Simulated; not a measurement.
# How the field shapes the ¹⁷O line of YH₃O₃

YH₃O₃, hexagonal, space group P6₃ (No. 173). The field gradients at the nuclei come from a PBEsol calculation by the program. ¹⁷O has spin 5/2. Drawn is its central transition under fast spinning, to second order in the quadrupolar coupling, with 2.1 ppm of broadening; dotted lines mark the isotropic shift.

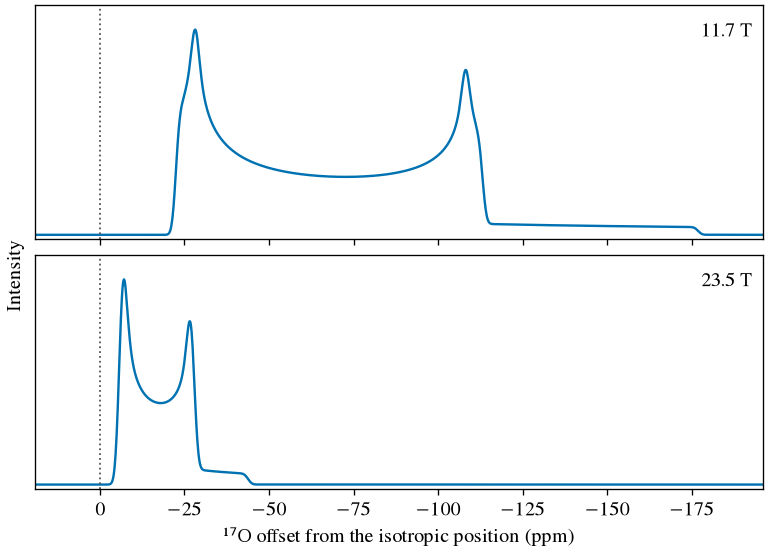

```
site                      neighbours  atoms in the computed cell  C_Q (MHz)     η
   O  the oxygen of a hydroxyl group                           6       7.33  0.06
```

The steps and horns of the line aren't separate sites; they belong to crystallites turned differently against the field. The second-order effect pulls the line to the right of its isotropic position, the centre of gravity of O by 70.8 ppm at 11.7 T and by 17.5 ppm at 23.5 T. In ppm it falls with the square of the field, so the width shrinks by the same factor, 4.0. NMR of YH₃O₃ has been measured on another structure (P6₃/m).

Measured cost: 1.6 s on 4 threads of Arm Neoverse V1, shared host (SCF and fields at the nuclei, PBEsol, YH3O3, 14 atoms, k-mesh 3×3×5, cutoff 420 eV).
